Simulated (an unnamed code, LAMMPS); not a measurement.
# Which site? a vacancy of O in amorphous ZrO2 (84 atoms): runs compared

Aim: make a vacancy of O at several sites of amorphous ZrO2 (84 atoms), relax each, and compare their energies.

Computed with the unnamed code: Kohn-Sham DFT, PBE, PAW (set soft_2), plane waves.

**1. The cell as built**

The cell holds 84 atoms: 28 Zr and 56 O. Its edges and angles: a = 10.328 Å, b = 10.328 Å, c = 10.328 Å, α = 90.0°, β = 90.0°, γ = 90.0°. 84 atoms (28 Zr, 56 O) placed at random at 5.2 g/cm³, melted at 5000 K for 10 ps at fixed volume with the Morse and Coulomb pair potential with partial charges (Pedone, Malavasi, Menziani, Cormack and Segre, J. Phys. Chem. B 110, 11780 (2006)). Quenched from 5000 K to 300 K at 50 K/ps and fixed volume, held 5 ps, then minimised at fixed cell.

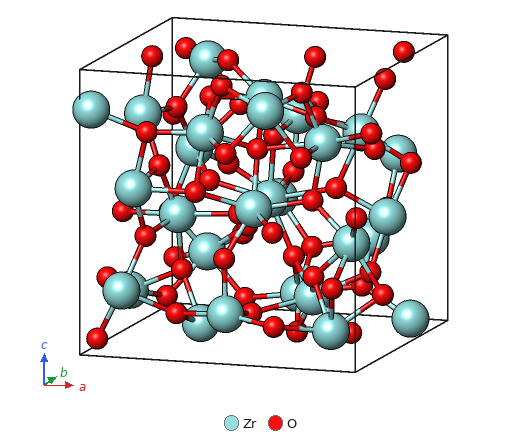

The cell as built. Bonds to atoms that aren't drawn are left out. Some periodic images of atoms are drawn too.

Limits known from the start: The quench rate of 50 K/ps far exceeds what a furnace or splat quench reaches, so expect more defects and frozen-in strain than in a real sample. The starting topology of bonds comes from the classical model, and needn't be the one that DFT or experiment would give. The Brillouin zone is sampled at Γ only, in a cell whose shortest periodic width is 10 Å.

**2. The reference run**

The reference is a single point at the end of the relaxation.

Every defect cell starts from the geometry of this run and is relaxed in the fixed cell.

Its input, with most atom lines left out:

```yaml
crystal:
  lattice:
    - [10.3283, 0.0, 0.0]
    - [0.0, 10.3283, 0.0]
    - [0.0, 0.0, 10.3283]
  atoms:
    - { symbol: Zr, position: [0.82325, 0.6182, 0.72736] }
    - { symbol: Zr, position: [0.80195, 0.29292, 0.74249] }
    - { symbol: Zr, position: [0.39843, 0.14975, 0.76799] }
    - { symbol: Zr, position: [0.23293, 0.70466, 0.91041] }
    - { symbol: Zr, position: [0.01044, 0.47862, 0.14419] }
    - { symbol: Zr, position: [0.48566, 0.16248, 0.1405] }
    - { symbol: Zr, position: [0.73272, 0.96066, 0.28356] }
    [... atom lines 8 to 84 left out ...]
kpoints:
  mp_grid: { grid: [1, 1, 1] }
hamiltonian:
  xc: pbe
scf:
  occupations: { method: fermi_dirac, width: 0.025 }
output:
  forces: true
  stress: true
  populations: true
  dos:
    method: { smearing: { sigma: 0.08 } }
    de: 0.1
    projected: { site_lists: { O: [O], Zr: [Zr] } }
  eigenvalues: true
  write_density: true
  write_potential: true
  volumetric_format: npy
```

```
free energy per atom   : -1774.5141 eV/atom
r.m.s. force component : 0.00811 eV/Å
pressure               : -3.033 GPa
```

Filled and empty levels are parted by 3.65 eV (at Γ alone); a semilocal functional tends to put such gaps too low. In a disordered cell it changes from sample to sample, and tail or defect levels can set it.

**3. The runs**

Each row is one run, on 4 threads of Intel Xeon at 2.50GHz (Skylake/Cascade Lake), shared host. The free energy is the program's total, comparable only between runs with the same functional, potentials and atoms.

```
                                 run  atoms    outcome  ionic steps, all passes  free energy (eV)     time  host memory (GiB)
           Single point at the start     84  converged                        -       -149057.367    100 s                1.6
                          Relaxation     84  converged                        8       -149059.183  8.2 min                1.5
Single point at the relaxed geometry     84  converged                        -       -149059.183  2.1 min                1.6
              Vacancy of O, site O36     83  converged                        8       -148488.134   12 min                1.6
              Vacancy of O, site O74     83  converged                        5       -148488.074  6.6 min                1.6
              Vacancy of O, site O43     83  converged                       17       -148488.034   21 min                1.6
              Vacancy of O, site O67     83  converged                        8       -148488.493   11 min                1.6
              Vacancy of O, site O66     83  converged                        9       -148487.988  9.9 min                1.6
              Vacancy of O, site O75     83  converged                        9       -148487.904  5.6 min                1.6
              Vacancy of O, site O46     83  converged                       12       -148488.474  6.6 min                1.6
              Vacancy of O, site O82     83  converged                       11       -148487.966  5.9 min                1.6
```

The surroundings of site O67, the cheapest one, after relaxation: 10 atoms, nearest first, with positions taken from that point. Atoms keep their numbers of the cell before the removal, where the removed atom was number 67.

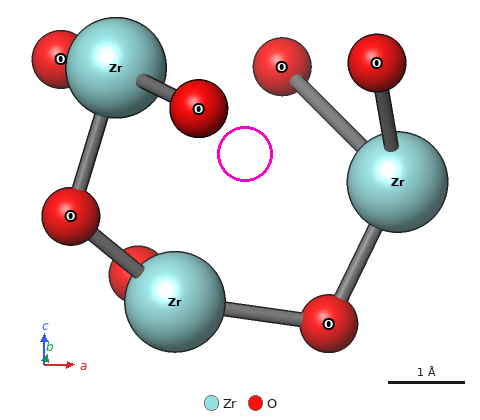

The atoms of the table, within 3.0 Å (arrows a, b, c point along x, y, z); some may hide others. A ring marks the centre wherever it is empty.

```
atom      x      y      z  distance (Å)  bonds
Zr15   2.02   0.27  -0.37          2.07      5
Zr14  -0.87  -0.38  -1.94          2.16      5
 Zr1  -1.68  -0.78   1.28          2.25      5
 O47   1.79  -0.97   1.48          2.52      3
 O70  -2.24  -1.00  -0.70          2.55      2
 O46   1.14   0.12  -2.28          2.55      3
 O54  -0.47  -2.50   1.10          2.77      3
 O56   0.32   2.68   0.66          2.78      3
 O30  -1.48   1.55  -1.98          2.92      3
 O75  -2.53   1.20   0.97          2.97      3
```

The column of bonds counts only the pairs O-Zr within 2.82 Å; other neighbours, such as metal atoms beside each other in a compound, aren't counted, and periodic images can show an atom twice.

**4. The sites compared**

All these cells hold the same atoms, so their energies can be compared with no chemical potential.

```
site  neighbours  mean distance (Å)  atoms within 6 Å  energy over the best site (eV)  before relaxation (eV)  gain on relaxing (eV)
 O67         Zr3               2.11                72                            0.00                    0.00                   0.20
 O46         Zr3               2.14                67                            0.02                    0.05                   0.23
 O36         Zr2               2.07                71                            0.36                    0.47                   0.31
 O74         Zr4               2.26                70                            0.42                    0.31                   0.09
 O43         Zr3               2.13                72                            0.46                    0.41                   0.16
 O66         Zr3               2.14                71                            0.50                    0.52                   0.21
 O82         Zr3               2.13                69                            0.53                    0.47                   0.14
 O75         Zr3               2.18                73                            0.59                    0.57                   0.18
```

Neighbours are those of the relaxed host within 2.82 Å (O-Zr); other pairs aren't counted.

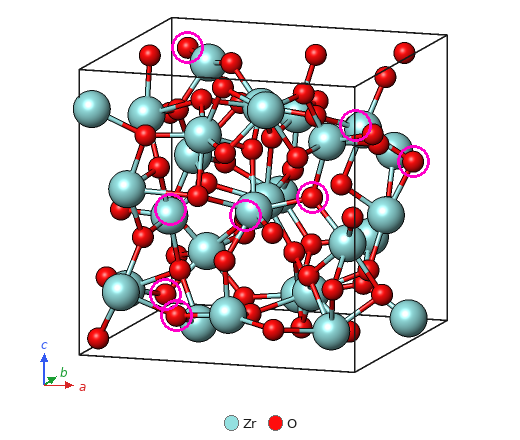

The relaxed cell with the tried sites ringed. Bonds to atoms that aren't drawn are left out. Some periodic images of atoms are drawn too.

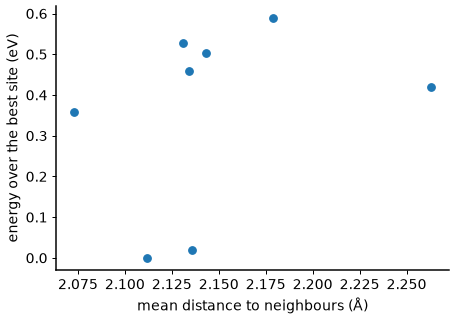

Site energy against the site's surroundings.

**5. What came out**

The cheapest site is O67 (3 neighbours, Zr3); the dearest, O75 (3 neighbours, Zr3), costs 0.59 eV more. O46 lies within 0.02 eV of the cheapest, a tie at this tolerance. By coordination the energies over the best site are 0.36 eV with 2 neighbours, 0.00 to 0.59 eV with 3 neighbours and 0.42 eV with 4 neighbours. Relaxation gains 0.092 to 0.31 eV and leaves the best site the same.

Caveats: Defects are neutral and interact with their images. The defect cells ran without spin polarisation, so cut bonds can't carry moments. In a disordered cell the relaxation can also rearrange atoms far from the site. Only 8 of the 56 O sites were tried; unless symmetry makes the others alike to these, a cheaper one may exist. The stress is far from hydrostatic: its diagonal is -5.0, -2.4, -1.6 GPa, compression counted positive. The pressure of -3.0 GPa says that the cell would shrink at this level of theory.

The DFT runs together took 89 min of wall time.

[Logs are printed without paths, hosts, clocks, repeated set-up lines and the standing remarks that a program may print on its own settings, such as how far it seeks lower states.]

[Hosts, paths, dates, database ids (printed as entryN), source tags and the programs' standing remarks are cut or masked in the printed files.]
